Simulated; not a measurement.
# Magnetic state of EuMn2Sb2 from several starts, part 2 of 2

Does EuMn2Sb2 prefer parallel or opposed moments?

Plane-wave spin-polarised DFT; first run at PBE with U = 6 eV on Eu f; each input names its own settings.

So far, largest site moment (μB): step 2 (run 1 (ferro +++)) 7.01; step 3 (start 2: antiferro q=(0,1/2,0) +−−++−) 6.94.

In doubt: couplings from runs with rigid moments are approximate, which bears on exchange couplings and what follows from them.

## Step 4: Start 3: antiferro q=(0,0,1/2) +−+−−+

Level of this step: PBE with U = 6 eV on Eu f; plane-wave spin-polarised DFT, collinear, PAW, self-consistent single point; PAW set soft_1.

A self-consistent run from these starting moments shows which magnetic state they lead to.

This order needs a doubled cell of 10 atoms.

This run holds the same structure in another cell (b 9.140 → 4.570 Å, c 7.660 → 15.320 Å).

input.yaml

```yaml
crystal:
  lattice:
    - [4.57, 0.0, 0.0]
    - [-2.285, 3.9577360953, 0.0]
    - [0.0, 0.0, 15.32]
  atoms:
    - { symbol: Eu, position: [0.0, 0.0, 0.0], spin: 7.0 }
    - { symbol: Eu, position: [0.0, 0.0, 0.5], spin: -7.0 }
    - { symbol: Mn, position: [0.3333333333, 0.6666666667, 0.31], spin: 3.5 }
    - { symbol: Mn, position: [0.3333333333, 0.6666666667, 0.81], spin: -3.5 }
    - { symbol: Mn, position: [0.6666666667, 0.3333333333, 0.19], spin: -3.5 }
    - { symbol: Mn, position: [0.6666666667, 0.3333333333, 0.69], spin: 3.5 }
    - { symbol: Sb, position: [0.3333333333, 0.6666666667, 0.13] }
    - { symbol: Sb, position: [0.3333333333, 0.6666666667, 0.63] }
    - { symbol: Sb, position: [0.6666666667, 0.3333333333, 0.37] }
    - { symbol: Sb, position: [0.6666666667, 0.3333333333, 0.87] }
magnetization:
  spin_polarized: true
kpoints:
  mp_grid: { grid: [8, 8, 2] }
hamiltonian:
  xc: pbe
  hubbard:
    sites: [{ species: Eu, l: f, u_eff: 6.0 }]
    projectors: ortho-atomic
  pseudopotentials: { kind: paw, paw: { folder: soft_1 } }
scf:
  occupations: { method: fermi_dirac, width: 0.05 }
  lower_state_search: "off"
checkpoint:
  write: ground.run
  compress: false
  write_wavefunctions: false
  write_every: 100000
```

Run with:

```console
dft run input.yaml --threads 4 --pin off --max-ram 8192MiB --backend cpu --events-out ev --progress --plain --runs-dir out
```

Numbers of over 12 decimals in the logs are rounded to 6 here.

Output:

```text
[...]
Crystal: 10 atoms, lattice volume = 277.091 Å³
Basis set: ecut = 420 eV, 5457 PW (Γ)
Bands: 110, of which v1, the nominal top of the filled ones, is band 77 counted from 1 (76 counted from 0)
Symmetry: 12 space group operations
[...]
k-points: 20 of 128
[...]
Starting moments: Σ|m| = 28 μB on 6 of 10 sites
[...]
Free energy (F): -59070.015896 eV
[...]
Internal energy: -59069.996718 eV  (E = F + TS)
E sigma→0 (E₀):  -59070.006307 eV
Entropy (-TS):   -0.019178 eV (-1.918 meV/atom)
Fermi energy:    9.828726 eV
[...]
Occupation matrices written to <dir>
[key lines of the parts left out:]
SCF converged after 17 iterations
Magnetization: 0.0000 μB (77.0000 up, 77.0000 down)
```

The job ended after 15 s (4 threads of Intel Xeon at 2.60GHz (Ice Lake), shared host; peak memory 1.6 GiB).

Site moment by atom:

```
atom  site moment (μB)
 Eu1              6.93
 Eu2             -6.93
 Mn3              4.00
 Mn4             -4.00
 Mn5             -4.00
 Mn6              4.00
 Sb7             -0.01
 Sb8              0.01
 Sb9              0.01
Sb10             -0.01
```

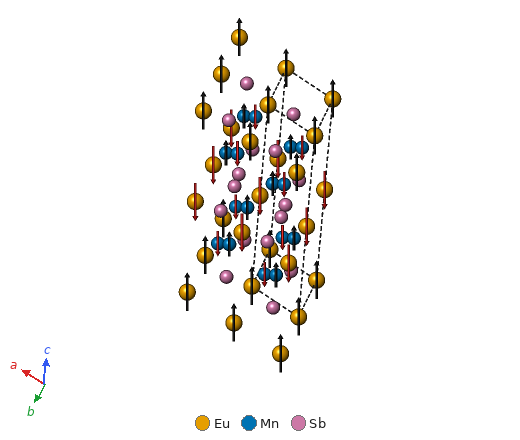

Site moment as arrows, the longest 6.93 μB. Up and down stand for the sign. Arrows give size and sign along the axis of quantisation, drawn up and down the page. The two directions have two colours. 2×2×1 cells are drawn. Some periodic images of atoms are drawn too.

The run ends antiferromagnetic, with moments up to 6.93 μB, 105 meV an atom below the first run in free energy.

## Step 5: Start 4: antiferro q=(0,0,1/2) +−+−+−

The cell is doubled to 10 atoms to hold this order.

Edit input.yaml of step 4 so:

```diff
@@ -10,4 +10,4 @@
     - { symbol: Mn, position: [0.3333333333, 0.6666666667, 0.81], spin: -3.5 }
-    - { symbol: Mn, position: [0.6666666667, 0.3333333333, 0.19], spin: -3.5 }
-    - { symbol: Mn, position: [0.6666666667, 0.3333333333, 0.69], spin: 3.5 }
+    - { symbol: Mn, position: [0.6666666667, 0.3333333333, 0.19], spin: 3.5 }
+    - { symbol: Mn, position: [0.6666666667, 0.3333333333, 0.69], spin: -3.5 }
     - { symbol: Sb, position: [0.3333333333, 0.6666666667, 0.13] }
```

Output:

```text
[...]
Crystal: 10 atoms, lattice volume = 277.091 Å³
Basis set: ecut = 420 eV, 5457 PW (Γ)
Bands: 110, of which v1, the nominal top of the filled ones, is band 77 counted from 1 (76 counted from 0)
Symmetry: 6 space group operations
[...]
k-points: 20 of 128 (time reversal used)
[...]
Starting moments: Σ|m| = 28 μB on 6 of 10 sites
[...]
Free energy (F): -59068.976304 eV
[...]
Internal energy: -59068.899710 eV  (E = F + TS)
E sigma→0 (E₀):  -59068.938007 eV
Entropy (-TS):   -0.076594 eV (-7.659 meV/atom)
Fermi energy:    9.878730 eV
[...]
Occupation matrices written to <dir>
[key lines of the parts left out:]
SCF converged after 24 iterations
Magnetization: 0.0000 μB (77.0000 up, 77.0000 down)
```

Elapsed: 26 s, on 4 threads; peak memory 1.5 GiB; 99 s of CPU time.

The run ends antiferromagnetic, with moments up to 6.94 μB, 1.24 meV an atom below the first run in free energy.

## Step 6: The states side by side

Lowest of the starts tried; no proof of the ground state. Ranking, by row:

```csv
typed order,final state,order kept,energy over the lowest (meV an atom),energy (meV a magnetic atom),largest moment (μB),net moment (μB a cell),atoms
"antiferro q=(0,0,1/2) +-+--+",antiferromagnetic,yes,0,0,6.925,0,10
"antiferro q=(0,1/2,0) +--++-",antiferromagnetic,yes,10.06,16.77,6.944,0,10
"antiferro q=(0,0,1/2) +-+-+-",antiferromagnetic,yes,104,173.3,6.944,0,10
ferro +++,ferromagnetic,yes,105.2,175.3,7.007,16.02,5
```

## Step 7: Do the couplings give these energies?

Couplings from a run on the lowest state (rigid moments), the nearest shells, then any above a tenth of the largest J:

```csv
pair,distance (Å),mean J (meV),range within the shell (meV)
Mn–Mn,3.22,-35.1,0
Eu–Mn,3.93,-0.228,0
Eu–Eu,4.57,0.119,0
Mn–Mn,4.57,-6.85,0
Eu–Mn,5.43,1.10,0
Mn–Mn,5.59,-1.37,0
Eu–Mn,6.03,0.732,0
Mn–Mn,6.39,-0.361,0
```

With E = −Σ J e·e over ordered pairs, summed pair by pair out to 8.44 Å, the orders cost (meV a magnetic atom):

```csv
typed order,self-consistent,from the couplings
"antiferro q=(0,0,1/2) +-+--+",0.0,0.0
"antiferro q=(0,1/2,0) +--++-",16.8,18.4
"antiferro q=(0,0,1/2) +-+-+-",173.3,139.0
ferro +++,175.3,140.7
```

## Step 8: Outcome

```
lowest state found                : antiferromagnetic (typed antiferro q=(0,0,1/2) +−+−−+)
largest site moment in that state : 6.93 μB
net moment a cell in that state   : 0 μB
next state                        : antiferromagnetic, 16.8 meV a magnetic atom higher
```

**Reading.** Of the runs that finished, the antiferromagnetic state from the start «antiferro q=(0,0,1/2) +−+−−+» lies lowest, with moments up to 6.93 μB, 17 meV a magnetic atom below the next, another antiferromagnetic state. The moments on Eu and Mn change by no more than 2 % between the orders, so they keep their size. A coupling run on the lowest state with moments reads a negative rotation (-39 meV a cell at q = (0.00, 0.00, 0.00) of its cell, a point of a coarse mesh), so another order, collinear or not, may lie lower; for orders in the ranking the self-consistent energies outweigh this reading. The couplings rank the orders as the self-consistent runs do; the largest miss is 34.6 meV, on an order at 175 meV.

To bear in mind: Only free energies at a smearing of 0.05 eV are compared; with states at the Fermi level the differences shift at zero width. Only 4 distinct collinear end states were compared; further patterns, canted and longer-period orders are not in the ranking. The cell is a database entry; whether it is the phase that this substance takes at low temperature was not checked, so the results belong to this structure alone. The program's own search for lower states was off in the run that this rests on. The 4f shell is half filled, so it carries no orbital moment to first order.

[Logs and program files are shortened in this print: banners, set-up blocks, solver, clock and traceback lines can be left out without a mark of their own.]

[Logs are printed without paths, hosts, clocks, repeated set-up lines and the standing remarks that a program may print on its own settings, such as how far it seeks lower states.]

[Hosts, paths, dates, database ids (printed as entryN), source tags and the programs' standing remarks are cut or masked in the printed files.]

[Where a cell is said to come from a database of computed structures, the database is the Materials Project.]
